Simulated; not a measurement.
# Si_i (6-fold void) (0) in a 72-atom cell of SiO2 (P3_221), part 2 of 2

Wanted: the geometry of Si_i (6-fold void) at charge 0 in SiO2 (P3_221), and the states that it brings. We take a cell of 72 host atoms with 1 Si put in.

Plane-wave PAW DFT, PBEsol; relaxation and single points of a defect supercell.

So far. Step 2 (Geometry, PBEsol): Among the atoms that came to bonding distance: Si47–Si73 2.40 Å (from 2.85).

### 3. Single point on the relaxed structure

Level of this step: plane-wave PAW DFT, PBEsol; single point of a neutral defect supercell on the structure relaxed with PBEsol.

The relaxed structure is kept and the sampling changed to a 2×2×2 shifted mesh. This run also reports how far each state near the gap is spread.

The sampling is now a 2×2×2 shifted mesh.

q0.point/input.yaml reads:

```yaml
crystal:
  checkpoint: "../q0.relax.run"
  host: checkpoint
basis:
  ecutwfc: 420
  xc_grid: 2
hamiltonian:
  xc: pbesol
kpoints:
  mp_grid: { grid: [2, 2, 2], shift: [0.5, 0.5, 0.5] }
scf:
  occupations: { method: fermi_dirac, width: 0.01 }
  max_iter: 80
output:
  forces: true
  eigenvalues: true
  charged_corrections:
    epsilon: [2.49, 2.49, 2.52]
    static_epsilon: [4.62, 4.62, 4.85]
    defect_position: [0.462931, 0.173328, 0.405135]
  eigenstates: { localisation: true }
  populations: true
  band_densities: [{ bands: [v1, v1] }, { bands: [c1, c1] }]
  write_density: true
  write_potential: true
  volumetric_format: npy
checkpoint:
  read: "../q0.relax.run"
  write: "../q0.point.run"
  compress: false
  write_wavefunctions: false
  write_every: 100000
```

Launch:

```bash
$ dft run input.yaml --threads 8 --pin off --max-ram 22609MiB --backend cpu --events-out ev --progress --plain --runs-dir out
```

Numbers of over 12 decimals in the logs are rounded to 6 here.

Log:

```text
[...]
crystal.checkpoint: the structure is that of <dir>, a `relax` run, at its step 12: its result, under pbesol at a charge of 0 e; 73 atoms read, 0 with a starting moment; crystal.structure_sha256 for this input is
[...]
Crystal: 73 atoms, lattice volume = 922.944 Å³
Basis set: ecut = 420 eV, 18049 PW (Γ), exchange–correlation on 144×144×150 points (8 copies of the dense FFT grid, shifted against one another)
Bands: 267, of which v1, the nominal top of the filled ones, is band 194 counted from 1 (193 counted from 0)
Symmetry: 1 space group operations
[...]
k-points: 4 of 8 (time reversal used)
[...]
Stability of the state it starts from, as read at its close in the unpolarized treatment: not read negative (Ritz values of 1 − χ₀K, real part plus size of imaginary part, from 1.0 to 1.2, by its mixing steps under no symmetry)
[...]
iter 1 solved again at ethr=3.78e-7 eV; its pass at ethr=3.10e-3 eV (dr2=1.47e-3 eV) is discarded
[...]
SCF iter   5: F=-42534.651883 eV  HF=-42534.651883 eV  |F-HF|=2.96e-8  |Δ(HF+E_count)|=   1.79e-7  Δρ=3.28e-6  dr2=8.03e-8  ethr=2.58e-11  ⟨swp⟩=13.2  Hψ=7529  notcnv=0
SCF 1 converged in 5 iterations: F = -42534.651883 eV  dr2 = 8.03e-8
[...]
SCF converged after 5 iterations
Free energy (F): -42534.651883 eV
[...]
Internal energy: -42534.651883 eV  (E = F + TS)
E sigma→0 (E₀):  -42534.651883 eV
Fermi energy:    6.812699 eV
[...]
--- Forces (eV/Å), atoms counted from 1 ---
  atom   1  Si     0.00099438    -0.00639822     0.00482178
  atom   2  Si    -0.00142510    -0.00152777     0.00576822
  atom   3  Si    -0.00820552    -0.00358134    -0.01268495
  [... 3 atoms left out ...]
  atom   7  O     -0.00422562     0.00265682     0.00785552
  [... 1 atom left out ...]
  atom   9  O      0.00372675    -0.00031601    -0.02165990
  [... 1 atom left out ...]
  atom  11  Si    -0.00048404    -0.01598854     0.00347351
  [... 5 atoms left out ...]
  atom  17  O      0.00259733     0.00354991    -0.00446564
  [... 5 atoms left out ...]
  atom  23  O      0.01150701    -0.02456041     0.01600944
  [... 13 atoms left out ...]
  atom  37  Si    -0.01452948    -0.02296398     0.00893258
  [... 2 atoms left out ...]
  atom  40  O     -0.00340075     0.00933073     0.01239379
  [... 6 atoms left out ...]
  atom  47  Si    -0.00058480     0.00918037    -0.00149680
  [... 25 atoms left out ...]
  atom  73  Si    -0.01507120     0.00652388     0.00245527
  max |Σ_I F_I| component: 1.01e-4 eV/Å
--- Band table (eV) ---
[...]
[... further k-points left out ...]
--- Löwdin populations: 73 sites ---
  site symbol       q [e]
     0     Si      2.2318
     1     Si      2.2359
     2     Si      2.4814
  [... 3 atoms left out ...]
     6      O      6.7502
  [... 1 atom left out ...]
     8      O      6.7548
  [... 1 atom left out ...]
    10     Si      2.2637
  [... 5 atoms left out ...]
    16      O      6.6941
  [... 5 atoms left out ...]
    22      O      6.7795
  [... 13 atoms left out ...]
    36     Si      2.2661
  [... 2 atoms left out ...]
    39      O      6.6939
  [... 6 atoms left out ...]
    46     Si      2.4830
  [... 25 atoms left out ...]
    72     Si      3.5547
  spilling = 0.013776 (of n_electrons = 388.000000)
--- Band densities, each state counted as filled ---
  window                                       electrons  max residual (eV)  cut levels
  bands: [v1, v1]                               2.000000             2.9e-9           0
  bands: [c1, c1]                               2.000000             2.7e-4           0
```

Run time: 55 s. Hardware: 8 threads of Arm Neoverse V2, shared host; peak memory 4.4 GiB; 6.5 min of CPU time.

In the SCF lines HF is the Harris–Foulkes energy and dr2 the Hartree energy of the density residual, in eV; the loop may stop once dr2 is under the threshold and the program's other checks hold. Hψ counts applications of the Hamiltonian.

Under PBEsol at a 2×2×2 shifted mesh the largest force component on this structure is 0.02 eV/Å.

From eigenstates.tsv, first k-point; energies on the run's zero. The participation number counts the atoms that a state is spread over, of 73; bands count from 0.

| spin | band | energy (eV) | occupation | participation | largest share on | share |
| --- | --- | --- | --- | --- | --- | --- |
| both | 188 | 2.505 | 2.00 | 19.8 | O22 | 0.14 |
| both | 189 | 2.555 | 2.00 | 24.5 | O53 | 0.11 |
| both | 190 | 2.692 | 2.00 | 9.7 | O53 | 0.23 |
| both | 191 | 2.749 | 2.00 | 9.4 | O22 | 0.23 |
| both | 192 | 3.615 | 2.00 | 7.1 | Si73 | 0.30 |
| both | 193 | 5.442 | 2.00 | 6.2 | Si73 | 0.35 |
| both | 194 | 8.200 | 0.00 | 5.9 | Si73 | 0.38 |
| both | 195 | 8.797 | 0.00 | 9.1 | Si73 | 0.29 |
| both | 196 | 9.190 | 0.00 | 67.4 | Si73 | 0.03 |
| both | 197 | 9.805 | 0.00 | 56.7 | O27 | 0.03 |
| both | 198 | 9.911 | 0.00 | 49.0 | Si73 | 0.04 |

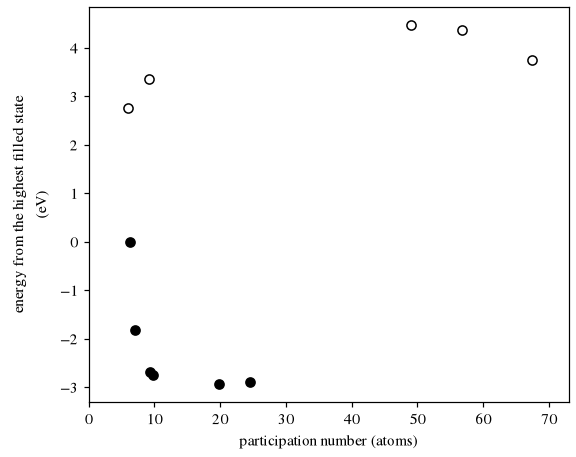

States next to the filling edge at the first k-point: energy against spread. Filled marks are occupied, open marks empty.

Under PBEsol at the first k-point of a 2×2×2 shifted mesh, the highest filled state is spread over 6 of 73 atoms, and the lowest empty one, 2.76 eV above it, is spread over 6 of 73 atoms.

Löwdin populations of the atoms near the centre, and their excess over far atoms of the same element, which can also hold differences between inequivalent host sites (the log counts sites from 0):

| atom | distance from the centre (Å) | electrons | excess |
| --- | --- | --- | --- |
| Si73 | 0.35 | 3.555 | 1.317 |
| O17 | 2.00 | 6.694 | -0.079 |
| O40 | 2.03 | 6.694 | -0.079 |
| Si3 | 2.05 | 2.481 | 0.244 |
| O23 | 2.40 | 6.779 | 0.007 |
| O9 | 2.55 | 6.755 | -0.018 |
| O7 | 2.66 | 6.750 | -0.022 |
| Si47 | 2.71 | 2.483 | 0.246 |

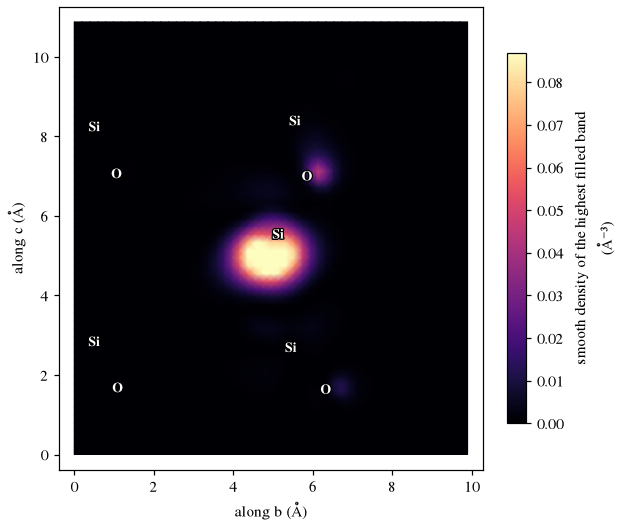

Smooth density of the highest filled band in the bc plane at fractional x = 0.463, through the centre, with atoms of O and Si within 0.45 Å of it.

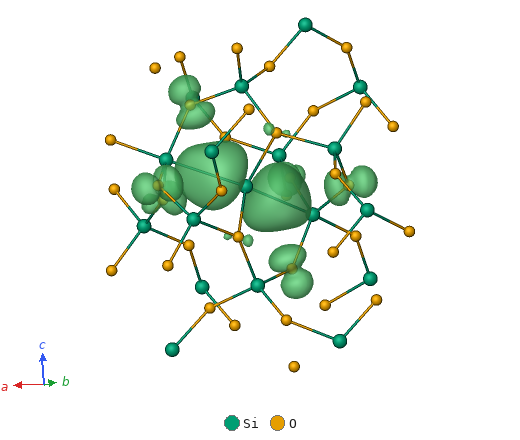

Surface of smooth density of the highest filled band = 0.035 Å⁻³, which holds about 70 % of the integral of its size. Atoms within 5.5 Å of the centre are drawn. Bonds to atoms that aren't drawn are left out.

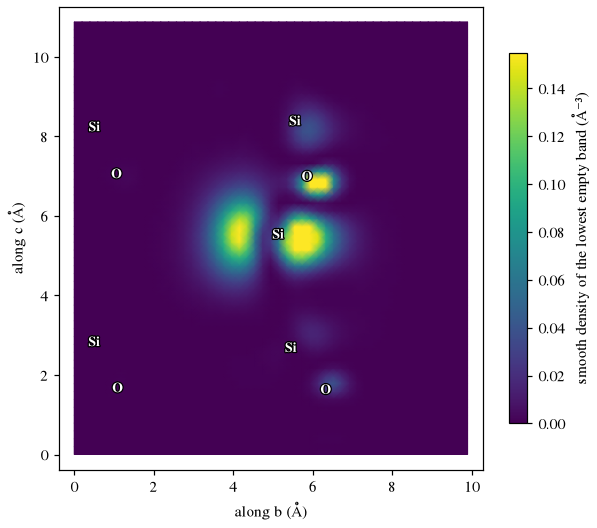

Smooth density of the lowest empty band in the bc plane at fractional x = 0.463, through the centre, with atoms of O and Si within 0.45 Å of it.

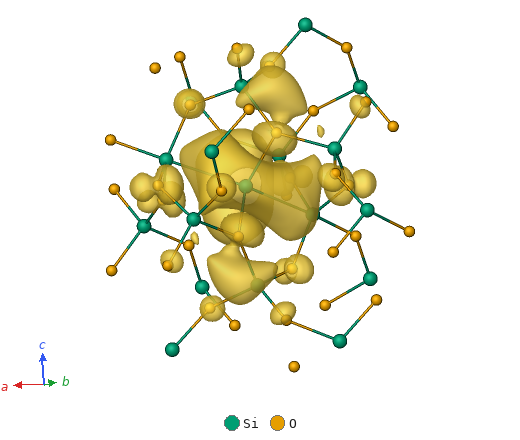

Surface of smooth density of the lowest empty band = 0.012 Å⁻³, which holds about 70 % of the integral of its size. Atoms within 5.5 Å of the centre are drawn. Bonds to atoms that aren't drawn are left out.

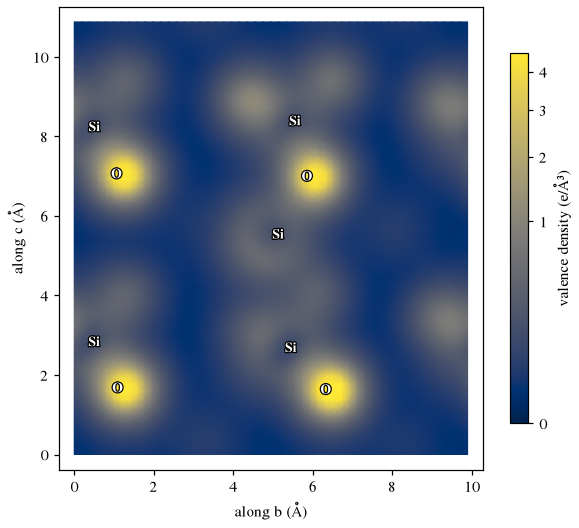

Valence density in the bc plane at fractional x = 0.463, through the centre, with atoms of O and Si within 0.45 Å of it. It is the smooth field of the valence electrons, not physical close to the nuclei. The colour scale is stretched toward low values.

### 4. Summary of results

```json
{
  "charge": "0",
  "total moment": "none, the run has no spin polarisation",
  "energy gained in the first finished relaxation of this state as set up": "6.38 eV, from the start as set up",
  "largest displacement from the places given at the start": "0.44 Å",
  "neighbours of Si73": "O 1.94, O 1.94, Si 2.40, Si 2.40, O 2.67, O 2.67 Å",
  "highest filled state at the first k-point": "spread over 6 of 73 atoms",
  "lowest empty state at the first k-point": "2.76 eV above it, spread over 6 of 73 atoms"
}
```

What this shows: At charge 0 the cell relaxes by 6.38 eV from its start (a figure that depends in part on that start) in its first finished relaxation; after the last one (PBEsol) atoms stand up to 0.44 Å from the places given at the start; at the first k-point the highest filled state is spread over 6 of 73 atoms and the lowest empty one lies 2.76 eV above it. The energy fell by 6.381 eV from the randomly displaced start; against the sites as typed, O9 ends farthest off, by 0.44 Å, once the mean shift is taken out. Limits: PBEsol makes the gap too small and tends to spread out bound carriers.

[Logs are printed without paths, hosts, clocks, repeated set-up lines and the standing remarks that a program may print on its own settings, such as how far it seeks lower states.]

[Hosts, paths, dates, database ids (printed as entryN), source tags and the programs' standing remarks are cut or masked in the printed files.]

[A defect's name tells the site on which it was built; relaxed atoms can leave that site.]

[For some hosts the program warned that the k-mesh of the response run may be too coarse for force constants and the static dielectric constant; such warnings are not shown here.]
